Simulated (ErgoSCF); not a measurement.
**H2 (hydrogen): a first try and a second**

Aim: the energy of H2 (hydrogen) at B1LYP/cc-pCVDZ.

Program for the calculation: ErgoSCF 3.8.

4 further runs of the same task are left out: 2 that didn't finish, 2 set aside as unsound or not needed.

**What is known from experiment.**

H₂ is two protons held by a single σ bond made of one electron pair, and its light nuclei make zero-point motion and isotopic mass matter in almost every measured energy. Coulomb explosion imaging of a supersonic jet gives an equilibrium distance of 1.34 a.u., from a Morse fit to the measured potential [9]. This is unusually short against the accepted value of about 1.4 a.u. and is a poor test of a calculated bond length.

The strength of the bond has been measured very precisely in D₂. Laser spectroscopy of a supersonic beam gives an adiabatic ionization energy of 124745.39374 ± 0.00003 cm⁻¹ between rovibrational ground levels, and a thermochemical cycle then gives D₀ = 36748.36228 ± 0.00003 cm⁻¹ for the centroid of the N = 0 level [5]. The static well depth of D₂ is greater than D₀ by the zero-point energy, roughly 0.19 eV. The static adiabatic ionization energy lies above the measured one by roughly 0.09 eV, because the ion is more weakly bound and has less zero-point energy.

Rotation of H₂ appears in the Raman spectrum of para-enriched gas at about 3 bar and room temperature, with lines at 355 (J = 0→2), 586 (1→3), 812 (2→4) and 1032 cm⁻¹ (3→5) [6]. High in the ground-state well, the v = 11 levels of H₂ with J = 1, 3, 4 and 5 lie at 32937.7554 ± 0.0016, 33186.4791 ± 0.0016, 33380.1025 ± 0.0033 and 33615.5371 ± 0.0018 cm⁻¹ above v = 0, J = 0; they were extracted from two-photon EF–X transitions using known EF level energies [7]. They test the anharmonic part of the potential, not a harmonic frequency.

Electronic excitation weakens the bond. In VUV absorption of D₂, the B state has its v = 0 and v = 1 levels (J = 0) at 90633.47 and 91575.79 cm⁻¹ above the ground level, each ± 0.03 cm⁻¹ [4], a much smaller vibrational spacing than in the ground state. The C ¹Πᵤ⁻ level with v = 0, J = 1 lies at 99424.672 ± 0.006 cm⁻¹, an earlier laser value quoted in [4]. The Q(1) line of the D–X (0,0) band of D₂ is at 113162.66 ± 0.06 cm⁻¹ [8].

Electron energy loss shows broader envelopes. Fits averaged over beam energies of 14–25 keV put the main excitation peak at 12.67 ± 0.02 eV in H₂ and 12.80 ± 0.04 eV in D₂, for gas at about 30 K [2]. A fit with three excitation peaks at 18.6 keV, on gas with 96 % D₂, gives 11.793 ± 0.020, 12.730 ± 0.005 and 14.875 ± 0.011 eV [3]. The two D₂ values near 12.8 eV are not the same quantity: the first is the only excitation peak in its fit, the second is one of three.

The closed shell interacts only weakly with rare gases. At room temperature, the second virial coefficient of the deuteron shielding of dilute D₂, after subtraction of an estimated bulk susceptibility term, is −0.55 ± 0.20 in He, 0.27 ± 0.09 in Ne and −3.78 ± 0.62 ppm mL/mol in Ar [1]. The Ne value is a small difference of two large terms and is opposite in sign to the calculated −0.38 ppm mL/mol, so its sign is not secure.

Sources

[1] "Weak intermolecular interactions in gas-phase NMR" (2011, arXiv:1107.5261)
[2] "Electron scattering on hydrogen and deuterium molecules at 14-25 keV by the "Troitsk nu-mass" experiment" (2016, arXiv:1603.04243)
[3] "Precision measurement of the electron energy-loss function in tritium and deuterium gas for the KATRIN experiment" (2021, arXiv:2105.06930)
[4] "VUV Fourier-transform absorption study of the Lyman and Werner bands in D2" (2012, arXiv:1204.3024)
[5] "Improved Ionization and Dissociation Energies of the Deuterium Molecule" (2022, arXiv:2202.00532)
[6] "Reconversion of Parahydrogen Gas in Surfactant-Coated Glass NMR Tubes" (2023, doi:10.3390/molecules28052329)
[7] "Precision measurements and test of molecular theory in highly excited vibrational states of H2 (v = 11)" (2016, doi:10.1007/s00340-016-6570-1)
[8] "VUV Spectroscopic Study of the D^1\Pi State of Molecular Deuterium" (2013, arXiv:1301.0415)
[9] "Determination of the He-He, Ne-Ne, Ar-Ar, and H$_{2}$ interaction potential by wave function imaging" (2018, arXiv:1802.02787)

This is context; the session makes no direct comparison.

## 1. The system as given

H2 has 2 atoms, charge 0, and is taken as a singlet. As SMILES, `[H][H]`. The shape is that of a PBE0-D4/def2-TZVP optimisation.

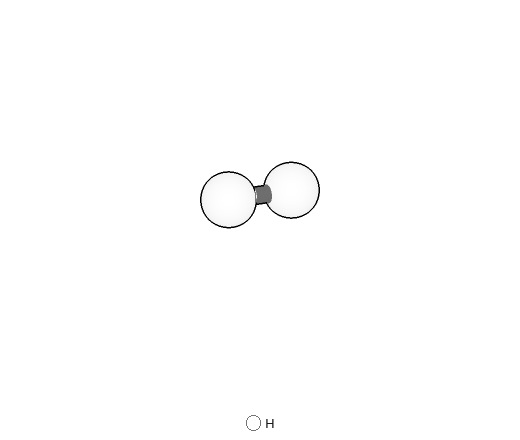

The structure, seen from a chosen angle (hydrogen white).

## 2. First attempt

job.ego reads:

```
set_nthreads(1)
molecule_inline Angstrom
H      0.319300    -0.099200     0.165500
H     -0.319300     0.099200    -0.165500
EOF
scf.use_diagonalization = 1
charge = 0
scf.use_diis = 1
basis = "cc-pCVDZ"
tmpdir = "."
scf.max_number_of_iterations = 56
scf.output_mulliken_pop = 1
spin_polarization = 0
run "Combine hf=0.25 slater=0.75 becke=0.75 lyp=1"
```

Launch:

```console
$ ergo job.ego
```

The program printed:

```text
INMA ERGO version 3.8
INMA reading input from file job.ego
INMA H (charge=1.0) 0.603390 -0.187461 0.312750
INMA H (charge=1.0) -0.603390 0.187461 -0.312750
INMA  use_diagonalization := 1
INMA  charge := 0
ERMA Variable use_diis not found.
```

The script printed:

```text
Inline main molecule with 2 atoms.
line 8: Unknown variable at 'use_diis'
line 8: Aborted.
```

Run time: 0.02 s. Hardware: 1 thread of Arm Neoverse V2, shared host.

## 3. Diagnosis

The input was rejected.

The telling line is `line 8: Unknown variable at 'use_diis'`. What is wrong: the input text is malformed or holds a word that the program doesn't know (`scf.use_diis`).

## 4. The mended input

input.ego reads:

```
set_nthreads("env")
basis = "cc-pCVDZ"
scf.use_diagonalization = 1
scf.output_mulliken_pop = 1
scf.max_number_of_iterations = 80
tmpdir = "."
molecule_inline Angstrom
H      0.319300    -0.099200     0.165500
H     -0.319300     0.099200    -0.165500
EOF
run "Combine hf=0.25 slater=0.75 becke=0.75 lyp=1"
```

Launch:

```console
$ ergo < input.ego
```

The program printed:

```text
INMA ERGO version 3.8
INMA  basis := cc-pCVDZ
INMA Basis really set to cc-pCVDZ
INMA  use_diagonalization := 1
INMA  output_mulliken_pop := 1
INMA  max_number_of_iterations := 80
INMA H (charge=1.0) 0.603390 -0.187461 0.312750
INMA H (charge=1.0) -0.603390 0.187461 -0.312750
INMA running Combine hf=0.25 slater=0.75 becke=0.75 lyp=1
INDF      This is a DFT calculation of type: Combine
INDF Weighted mixed functional:
INDF               HF exchange:    0.25000
INDF                       LYP:    1.00000
INDF                     Becke:    0.75000
INDF                    Slater:    0.75000
INMA Running Combine hf=0.25 slater=0.75 becke=0.75 lyp=1
INSC SCF_general constructor, number of basis functions: 10
INSC Min internuclear distance:      1.41001 a.u.  =      0.74615 Angstrom
INSC Max internuclear distance:      1.41001 a.u.  =      0.74615 Angstrom
INSC Euclidean norm of overlap matrix =          3.56471162335  (acc 1.49e-08)
INSC Euclidean norm of invCholFactor after truncation =          8.13969692755
INSC Beginning of SCF cycle 1
INDF Grid for charge 1: 29 radial points, 2902 total, r=12.621360
INDF Generating Turbo grid Radint = 5e-09 AngInt: [ 6 29 ]
INDF Grid pruned from 5804 to 5770 grid points.
INDF Electrons:   2.0000030   1e-06: xc energy -0.453527 (serial)
INSC nuclearEnergy, energy_2el, energy = 0.709214, 0.625130, 0.835708
INSC Energy   1 =          0.83570762323
INSC maxabs FDS-SDF is     0.05
INDE E_HOMO =         -0.42592212561
INDE E_LUMO =          0.05253655909
INSC Beginning of SCF cycle 2
INDF Electrons:   2.0000002   1e-07: xc energy -0.531457 (serial)
INSC nuclearEnergy, energy_2el, energy = 0.709214, 0.629033, -1.162569
INSC Energy   2 =         -1.16256945236
INSC maxabs FDS-SDF is   0.0275
INSC using DIIS to get combined Fock matrix, number of iters used for DIIS:  2
INDE E_HOMO =         -0.42920135000
INDE E_LUMO =          0.07468598500
INSC Beginning of SCF cycle 3
INDF Electrons:   2.0000002   1e-07: xc energy -0.528117 (serial)
INSC nuclearEnergy, energy_2el, energy = 0.709214, 0.624025, -1.163069
INSC Energy   3 =         -1.16306867288  ( diff     -0.000499220526149 )
INSC maxabs FDS-SDF is  0.00861
INSC using DIIS to get combined Fock matrix, number of iters used for DIIS:  3
INDE E_HOMO =         -0.43649747599
INDE E_LUMO =          0.08436324839
INSC Beginning of SCF cycle 4
INDF Electrons:   2.0000002   1e-07: xc energy -0.527537 (serial)
INSC nuclearEnergy, energy_2el, energy = 0.709214, 0.622903, -1.163126
INSC Energy   4 =         -1.16312592837  ( diff     -0.000057255491141 )
INSC maxabs FDS-SDF is 0.000126
INSC using DIIS to get combined Fock matrix, number of iters used for DIIS:  4
INDE E_HOMO =         -0.43548978611
INDE E_LUMO =          0.08418623892
INSC Beginning of SCF cycle 5
INDF Electrons:   2.0000002   1e-07: xc energy -0.527484 (serial)
INSC nuclearEnergy, energy_2el, energy = 0.709214, 0.622843, -1.163126
INSC Energy   5 =         -1.16312598630  ( diff     -0.000000057924845 )
INSC maxabs FDS-SDF is 6.27e-07
INSC using DIIS to get combined Fock matrix, number of iters used for DIIS:  5
INDE E_HOMO =         -0.43549002146
INDE E_LUMO =          0.08418675916
INSC Beginning of SCF cycle 6
INDF Electrons:   2.0000002   1e-07: xc energy -0.527484 (serial)
INSC nuclearEnergy, energy_2el, energy = 0.709214, 0.622843, -1.163126
INSC Energy   6 =         -1.16312598630  ( diff     -0.000000000000342 )
INSC maxabs FDS-SDF is 8.99e-11
RESC CONVERGED after   6 iterations.
RESC FINAL ENERGY:         -1.16312598630
TISC Main SCF loop took      0.04 usr cpu s       0.01 sys cpu s       0.05 wall s
INSC SCF: dipole_moment_x [atomic units] =      -0.00000000
INSC SCF: dipole_moment_y [atomic units] =       0.00000000
INSC SCF: dipole_moment_z [atomic units] =      -0.00000000
INSC Sum of Mulliken charges (electrons):       2.0000000
INSC Mulliken charge of atom 0 =      -0.0000000
INSC Mulliken charge of atom 1 =       0.0000000
INSC Sum of Mulliken atomic charges:       0.0000000
```

It took 0.34 s on 1 thread of Arm Neoverse V2, shared host.

## 5. Summary of results

Level: B1LYP/cc-pCVDZ.

```
     quantity        value
 total energy  -1.16313 Eh
dipole moment       0.00 D
```
